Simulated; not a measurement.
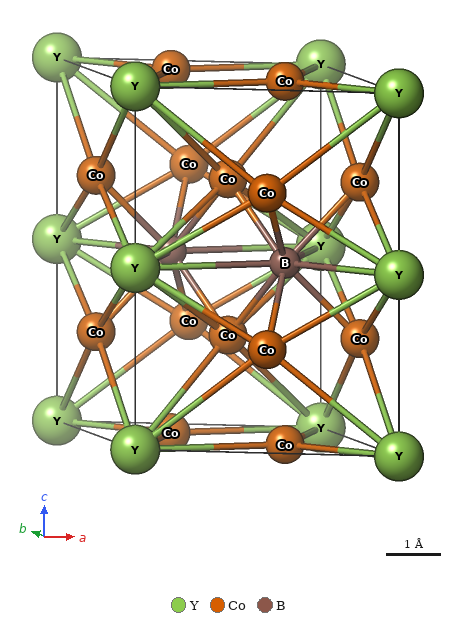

Fig. 1: The structure as given in the input (ball-and-stick view of the cell of the calculation, seen slightly off an axis).

# Geometry relaxation of YCo₄B (part 1 of 3)

- system: YCo₄B (P6/mmm, 12 atoms in the cell)
- method: DFT r2SCAN, scalar-relativistic, plane waves, PAW, spin-polarised

The structure derives from an entry of the Crystallography Open Database. Figures and captions count atoms from 1; the log counts them from 0 in places.

Input
```yaml
crystal:
  lattice:
    - [5.0180019398, 0.0, 0.0]
    - [-2.5090009699, 4.3457171561, 0.0]
    - [0.0, 0.0, 6.7696596407]
  atoms:
    - { symbol: "Y", position: [0.0, 0.0, 0.5] }
    - { symbol: "Y", position: [0.0, 0.0, 0.0] }
    - { symbol: Co, position: [0.3333333333, 0.6666666667, 0.0], spin: 2.19 }
    - { symbol: Co, position: [0.6666666667, 0.3333333333, 0.0], spin: 2.19 }
    - { symbol: Co, position: [0.5, 0.0, 0.2846560184], spin: 1.44 }
    - { symbol: Co, position: [0.5, 0.5, 0.2846560184], spin: 1.44 }
    - { symbol: Co, position: [0.0, 0.5, 0.2846560184], spin: 1.44 }
    - { symbol: Co, position: [0.0, 0.5, 0.7153439816], spin: 1.44 }
    - { symbol: Co, position: [0.5, 0.5, 0.7153439816], spin: 1.44 }
    - { symbol: Co, position: [0.5, 0.0, 0.7153439816], spin: 1.44 }
    - { symbol: B, position: [0.3333333333, 0.6666666667, 0.5] }
    - { symbol: B, position: [0.6666666667, 0.3333333333, 0.5] }
basis:
  ecutwfc: 500
  ecutrho_ratio: 4
kpoints:
  mp_grid: { grid: [8, 8, 6] }
hamiltonian:
  xc: r2scan
scf:
  occupations: { method: gaussian, width: 0.05 }
output:
  forces: true
  stress: true
  eigenvalues: true
  populations: true
magnetization:
  spin_polarized: true
relax:
  f_tol: 0.01
  max_steps: 40
  cell: { stress_tol: 0.1, fix: [volume] }
```

Launch command:
```bash
dft run input.yaml --threads 4 --pin off --max-ram 10240MiB --backend cpu --events-out ev --progress --plain --runs-dir out
```

Log
```
Engine: dft, x86_64-unknown-linux-gnu
Pseudopotentials: kind: paw
Pseudopotential: Y, paw, valence charge 11, recommended cutoff 500 eV (meta_gga), Y.paw
Pseudopotential: Co, paw, valence charge 17, recommended cutoff 500 eV (meta_gga), Co.paw
Pseudopotential: B, paw, valence charge 3, recommended cutoff 500 eV (meta_gga), B.paw
Functional definition: r2SCAN
  parameter k0 = 0.174
  parameter k1 = 0.065
  parameter a1 = 4.9479
  exchange = r2scan_x(k0 = k0, k1 = k1, a1 = a1)
  correlation = r2scan_c
Crystal: 12 atoms, lattice volume = 147.625 Å³
Basis set: ecut = 500 eV, 3715 PW (Γ), exchange–correlation on 160×160×200 points (64 copies of the dense FFT grid, shifted against one another)
Bands: 107, of which v1, the nominal top of the filled ones, is band 82 counted from 1 (81 counted from 0)
Symmetry: 24 space group operations
Space group: P6/mmm (ITA 191), of the structure as read, at distance tolerance 5.3e-5 Å
Magnetic group: BNS 191.233 (UNI 1463), of the structure as read, at distance tolerance 5.3e-5 Å
k-points: 40 of 384
Non-local potential: Y, projectors of the file, l = 0: 3, l = 1: 2, l = 2: 2, l = 3: 1
Non-local potential: Co, projectors of the file, l = 0: 3, l = 1: 2, l = 2: 3, l = 3: 1
Non-local potential: B, projectors of the file, l = 0: 2, l = 1: 2, l = 2: 1
PAW form: soft (Blöchl's): semilocal exchange-correlation on the pseudo side does not see the compensation charge
PAW frozen core: Y, regenerated for the run's functional (the file was generated under x = pbe(κ = 0.804, μ = 0.2195149727645171), c = pbe(β = 0.06672455060314922))
PAW frozen core: Co, regenerated for the run's functional (the file was generated under x = pbe(κ = 0.804, μ = 0.2195149727645171), c = pbe(β = 0.06672455060314922))
PAW frozen core: B, regenerated for the run's functional (the file was generated under x = pbe(κ = 0.804, μ = 0.2195149727645171), c = pbe(β = 0.06672455060314922))
PAW one-centre angular grid: Y, 590 points (default); XC on 160 Gauss nodes
PAW one-centre angular grid: Co, 590 points (default); XC on 160 Gauss nodes
PAW one-centre angular grid: B, 302 points (default); XC on 160 Gauss nodes
Initial density: superposition of atomic densities (chi_scale 0.1, normalization cell, long waves kept (reshape's long-wave potential 0.00 eV rms))
Starting moments: Σ|m| = 13.02 μB on 8 of 12 sites
Initial wavefunctions: pseudopotential atomic-orbital guess
Functional: x = r2scan, c = r2scan; τ floored in thin density (d = 2e-4 eV/Å³)
SCF iter   1: F=—  HF=-49091.633865 eV  |F-HF|=—  |Δ(HF+E_count)|=         —  Δρ=1.18e-1 (↑7.31e-2 ↓1.18e-1)  dr2=4.02e1  dr2_τ=2.79e-1  dr2_m=9.39e-1  M=12.116 μB ∫|m|=13.842 μB  β_m=1.00  ethr=3.10e-3  ⟨swp⟩=5.5  Hψ=26681  notcnv=0  defer=304
Mixer restart at iter 1: flushing history
preconditioner: auto → Kerker (q_TF=auto, 2.777 Å⁻¹)  [metal: Δε(μ)=0.001 eV  Ē_g=9.312 eV  σ=0.050 eV  W_gap=0.01  n_scr=52 (ndim 8)  ℏωp=29.9 eV  f_vac=0.000  D(μ)=11.08/eV (n_scr^D=108)]
spin=Collinear: Kerker preconditioning applied to the charge; magnetization (m = ρ↑ − ρ↓) channel mixes plain (no charge-response kernel on spin).
SCF iter   2: F=—  HF=-49080.433260 eV  |F-HF|=—  |Δ(HF+E_count)|=    1.12e1  Δρ=2.72e-2 (↑1.73e-2 ↓2.72e-2)  dr2=4.75e0  dr2_τ=2.03e-1  dr2_m=1.52e-1  M=11.797 μB ∫|m|=14.541 μB  β_m=1.00  ethr=3.10e-3  ⟨swp⟩=2.9  Hψ=17702  notcnv=0  defer=1031  κ⁻¹=1.0e0(r=1)
SCF iter   3: F=—  HF=-49082.257672 eV  |F-HF|=—  |Δ(HF+E_count)|=    1.82e0  Δρ=1.67e-2 (↑1.36e-2 ↓1.67e-2)  dr2=2.17e0  dr2_τ=1.44e-2  dr2_m=1.37e-2  M=11.264 μB ∫|m|=14.686 μB  β_m=1.00  ethr=2.89e-3  ⟨swp⟩=2.0  Hψ=10815  notcnv=0  defer=1029  κ⁻¹=2.7e-2(r=2)
SCF iter   4: F=—  HF=-49085.354622 eV  |F-HF|=—  |Δ(HF+E_count)|=    3.10e0  Δρ=1.24e-2 (↑1.24e-2 ↓1.22e-2)  dr2=1.49e0  dr2_τ=2.71e-3  dr2_m=2.26e-3  M=10.911 μB ∫|m|=14.615 μB  β_m=1.00  ethr=1.32e-3  ⟨swp⟩=2.4  Hψ=12274  notcnv=0  defer=1028  κ⁻¹=7.5e-3(r=3)
SCF iter   5: F=—  HF=-49087.514886 eV  |F-HF|=—  |Δ(HF+E_count)|=    2.16e0  Δρ=9.19e-3 (↑8.21e-3 ↓9.19e-3)  dr2=9.42e-1  dr2_τ=2.56e-3  dr2_m=1.37e-3  M=10.512 μB ∫|m|=14.327 μB  β_m=1.00  ethr=9.09e-4  ⟨swp⟩=2.7  Hψ=14253  notcnv=0  defer=1049  κ⁻¹=6.1e-4(r=4)
SCF iter   6: F=—  HF=-49087.451198 eV  |F-HF|=—  |Δ(HF+E_count)|=   6.37e-2  Δρ=5.68e-3 (↑5.11e-3 ↓5.68e-3)  dr2=2.00e-1  dr2_τ=2.47e-3  dr2_m=2.46e-3  M=10.250 μB ∫|m|=13.884 μB  β_m=1.00  ethr=5.75e-4  ⟨swp⟩=2.1  Hψ=12765  notcnv=0  defer=1048  κ⁻¹=3.3e-4(r=5)
SCF iter   7: F=—  HF=-49087.499079 eV  |F-HF|=—  |Δ(HF+E_count)|=         —  Δρ=8.47e-3 (↑8.47e-3 ↓5.68e-3)  dr2=1.73e-1  dr2_τ=1.09e-3  dr2_m=5.92e-3  M=9.938 μB ∫|m|=13.619 μB  β_m=1.00  ethr=1.22e-4  ⟨swp⟩=2.7  Hψ=13834  notcnv=0  defer=1052
Mixer restart at iter 7: flushing history
SCF iter   8: F=—  HF=-49087.517465 eV  |F-HF|=—  |Δ(HF+E_count)|=   1.84e-2  Δρ=6.07e-3 (↑5.43e-3 ↓6.07e-3)  dr2=1.23e-1  dr2_τ=1.96e-3  dr2_m=2.53e-4  M=9.930 μB ∫|m|=13.666 μB  β_m=1.00  ethr=1.05e-4  ⟨swp⟩=2.0  Hψ=9629  notcnv=0  defer=1050  κ⁻¹=1.0e0(r=1)
SCF iter   9: F=—  HF=-49087.518599 eV  |F-HF|=—  |Δ(HF+E_count)|=         —  Δρ=2.71e-3 (↑2.27e-3 ↓2.71e-3)  dr2=2.78e-2  dr2_τ=5.77e-4  dr2_m=1.22e-4  M=9.941 μB ∫|m|=13.734 μB  β_m=1.00  ethr=7.53e-5  ⟨swp⟩=2.5  Hψ=13018  notcnv=0  defer=1052
Mixer restart at iter 9: flushing history
SCF iter  10: F=—  HF=-49087.515505 eV  |F-HF|=—  |Δ(HF+E_count)|=   3.09e-3  Δρ=1.87e-3 (↑1.63e-3 ↓1.87e-3)  dr2=1.39e-2  dr2_τ=1.86e-4  dr2_m=3.64e-5  M=9.954 μB ∫|m|=13.738 μB  β_m=1.00  ethr=1.70e-5  ⟨swp⟩=1.1  Hψ=8635  notcnv=0  defer=1052  κ⁻¹=1.0e0(r=1)
SCF iter  11: F=—  HF=-49087.511551 eV  |F-HF|=—  |Δ(HF+E_count)|=   3.95e-3  Δρ=8.87e-4 (↑6.64e-4 ↓8.87e-4)  dr2=1.51e-3  dr2_τ=3.09e-5  dr2_m=4.60e-5  M=9.977 μB ∫|m|=13.744 μB  β_m=1.00  ethr=8.46e-6  ⟨swp⟩=2.0  Hψ=14374  notcnv=0  defer=1052  κ⁻¹=4.9e-3(r=2)
SCF iter  12: F=—  HF=-49087.512261 eV  |F-HF|=—  |Δ(HF+E_count)|=   7.09e-4  Δρ=7.54e-4 (↑5.23e-4 ↓7.54e-4)  dr2=1.17e-3  dr2_τ=2.88e-5  dr2_m=3.11e-5  M=9.973 μB ∫|m|=13.742 μB  β_m=1.00  ethr=9.19e-7  ⟨swp⟩=1.0  Hψ=8645  notcnv=0  defer=1052  κ⁻¹=1.9e-3(r=3)
SCF iter  13: F=—  HF=-49087.513335 eV  |F-HF|=—  |Δ(HF+E_count)|=   1.07e-3  Δρ=2.74e-4 (↑2.74e-4 ↓2.18e-4)  dr2=2.27e-4  dr2_τ=4.47e-6  dr2_m=1.36e-5  M=9.957 μB ∫|m|=13.729 μB  β_m=1.00  ethr=7.12e-7  ⟨swp⟩=2.0  Hψ=15726  notcnv=0  defer=1052  κ⁻¹=4.8e-4(r=4)
SCF iter  14: F=—  HF=-49087.513411 eV  |F-HF|=—  |Δ(HF+E_count)|=   7.54e-5  Δρ=1.78e-4 (↑1.34e-4 ↓1.78e-4)  dr2=1.59e-4  dr2_τ=9.03e-7  dr2_m=2.67e-6  M=9.958 μB ∫|m|=13.727 μB  β_m=1.00  ethr=1.38e-7  ⟨swp⟩=2.0  Hψ=11469  notcnv=0  defer=1052  κ⁻¹=4.4e-4(r=5)
SCF iter  15: F=—  HF=-49087.513466 eV  |F-HF|=—  |Δ(HF+E_count)|=   5.49e-5  Δρ=1.14e-4 (↑8.91e-5 ↓1.14e-4)  dr2=3.83e-5  dr2_τ=3.56e-7  dr2_m=5.63e-7  M=9.953 μB ∫|m|=13.723 μB  β_m=1.00  ethr=9.68e-8  ⟨swp⟩=2.0  Hψ=11656  notcnv=0  defer=1052  κ⁻¹=2.8e-4(r=6)
SCF iter  16: F=—  HF=-49087.513505 eV  |F-HF|=—  |Δ(HF+E_count)|=   3.88e-5  Δρ=9.72e-5 (↑3.46e-5 ↓9.72e-5)  dr2=1.74e-5  dr2_τ=9.26e-8  dr2_m=2.46e-6  M=9.954 μB ∫|m|=13.724 μB  β_m=1.00  ethr=2.34e-8  ⟨swp⟩=2.0  Hψ=13060  notcnv=0  defer=1052  κ⁻¹=3.9e-5(r=7)
SCF iter  17: F=—  HF=-49087.513511 eV  |F-HF|=—  |Δ(HF+E_count)|=   6.27e-6  Δρ=5.14e-5 (↑3.51e-5 ↓5.14e-5)  dr2=6.27e-6  dr2_τ=4.58e-8  dr2_m=9.13e-7  M=9.956 μB ∫|m|=13.728 μB  β_m=1.00  ethr=1.06e-8  ⟨swp⟩=2.0  Hψ=11588  notcnv=0  defer=1052  κ⁻¹=2.5e-5(r=8)
SCF iter  18: F=—  HF=-49087.513513 eV  |F-HF|=—  |Δ(HF+E_count)|=   2.19e-6  Δρ=2.92e-5 (↑2.51e-5 ↓2.92e-5)  dr2=1.33e-6  dr2_τ=4.29e-8  dr2_m=6.97e-8  M=9.959 μB ∫|m|=13.732 μB  β_m=1.00  ethr=3.82e-9  ⟨swp⟩=2.0  Hψ=15189  notcnv=0  defer=1051  κ⁻¹=9.6e-6(r=8)
SCF iter  19: F=—  HF=-49087.513516 eV  |F-HF|=—  |Δ(HF+E_count)|=   2.66e-6  Δρ=2.57e-5 (↑1.42e-5 ↓2.57e-5)  dr2=2.72e-7  dr2_τ=1.10e-8  dr2_m=3.06e-7  M=9.959 μB ∫|m|=13.732 μB  β_m=1.00  ethr=8.12e-10  ⟨swp⟩=2.0  Hψ=15139  notcnv=0  defer=1051  κ⁻¹=5.5e-5(r=8)
SCF iter  20: F=—  HF=-49087.513517 eV  |F-HF|=—  |Δ(HF+E_count)|=   8.90e-7  Δρ=2.15e-5 (↑1.27e-5 ↓2.15e-5)  dr2=2.82e-7  dr2_τ=6.86e-9  dr2_m=2.00e-7  M=9.960 μB ∫|m|=13.734 μB  β_m=1.00  ethr=1.66e-10  ⟨swp⟩=2.0  Hψ=12325  notcnv=0  defer=1051  κ⁻¹=1.1e-5(r=8)
SCF iter  21: F=—  HF=-49087.513517 eV  |F-HF|=—  |Δ(HF+E_count)|=   6.34e-7  Δρ=1.44e-5 (↑8.02e-6 ↓1.44e-5)  dr2=2.04e-7  dr2_τ=2.63e-9  dr2_m=4.90e-8  M=9.961 μB ∫|m|=13.736 μB  β_m=1.00  ethr=1.66e-10  ⟨swp⟩=2.0  Hψ=15049  notcnv=0  defer=1051  κ⁻¹=3.6e-5(r=8)
SCF iter  22: F=—  HF=-49087.513518 eV  |F-HF|=—  |Δ(HF+E_count)|=   6.32e-7  Δρ=1.00e-5 (↑5.86e-6 ↓1.00e-5)  dr2=8.98e-8  dr2_τ=1.90e-9  dr2_m=2.53e-8  M=9.963 μB ∫|m|=13.737 μB  β_m=1.00  ethr=1.24e-10  ⟨swp⟩=2.0  Hψ=13692  notcnv=0  defer=1051  κ⁻¹=3.5e-5(r=8)
SCF iter  23: F=—  HF=-49087.513518 eV  |F-HF|=—  |Δ(HF+E_count)|=   5.58e-7  Δρ=3.26e-6 (↑2.26e-6 ↓3.26e-6)  dr2=1.73e-8  dr2_τ=4.26e-10  dr2_m=1.60e-9  M=9.965 μB ∫|m|=13.741 μB  β_m=1.00  ethr=5.48e-11  ⟨swp⟩=2.9  Hψ=16541  notcnv=0  defer=1051  κ⁻¹=9.4e-5(r=8)
SCF iter  24: F=—  HF=-49087.513518 eV  |F-HF|=—  |Δ(HF+E_count)|=   1.19e-8  Δρ=2.06e-6 (↑2.06e-6 ↓1.85e-6)  dr2=6.60e-9  dr2_τ=2.48e-10  dr2_m=4.19e-10  M=9.966 μB ∫|m|=13.741 μB  β_m=1.00  ethr=1.06e-11  ⟨swp⟩=2.0  Hψ=14017  notcnv=0  defer=1051  κ⁻¹=1.3e-4(r=8)
SCF iter  25: F=-49087.513518 eV  HF=-49087.513518 eV  |F-HF|=7.36e-9  |Δ(HF+E_count)|=   1.09e-8  Δρ=2.03e-6 (↑1.54e-6 ↓2.03e-6)  dr2=1.29e-8  dr2_τ=8.53e-11  dr2_m=4.24e-10  M=9.966 μB ∫|m|=13.741 μB  ethr=4.02e-12  ⟨swp⟩=7.7  Hψ=34794  notcnv=0
SCF 1 converged in 25 iterations: F = -49087.513518 eV  dr2 = 1.29e-8
  greatest PAW one-centre occupation: 1.004 electrons in one spin orbital (limit 2), on the Co atom at site 3 (counted from 0), in its partial waves of l = 1
relax step   1: F+E_penalty+E_count = -49087.51351844 eV  Δ(F+E_penalty+E_count) = +0.000e0 eV  max|allowed force component| = 1.019e-2 eV/Å  Δτ_max = 0.0000 Å  P = +0.346 GPa  Ω = 147.625 Å³  fix = [volume]  reactions: volume +0.346 GPa  (25 SCF iters, dr2 threshold 1.00e-7 eV, accepted)
Initial density: handed on by an earlier stage of this run
Starting moments: Σ|m| = 13.02 μB on 8 of 12 sites; this step starts from the density that it was given
Initial wavefunctions: those handed on with the density
iter 1 solved again at ethr=4.55e-9 eV; its pass at ethr=3.10e-3 eV (dr2=7.46e-6 eV) is discarded
```

The r2SCAN fixed-volume relaxation behind this (12 atoms in its input) needed 7.4 min of wall time on 4 threads of Intel Xeon at 2.5 GHz (Skylake/Cascade Lake), with a peak memory of 1.9 GiB. The host was shared with other jobs. The program was a development build.
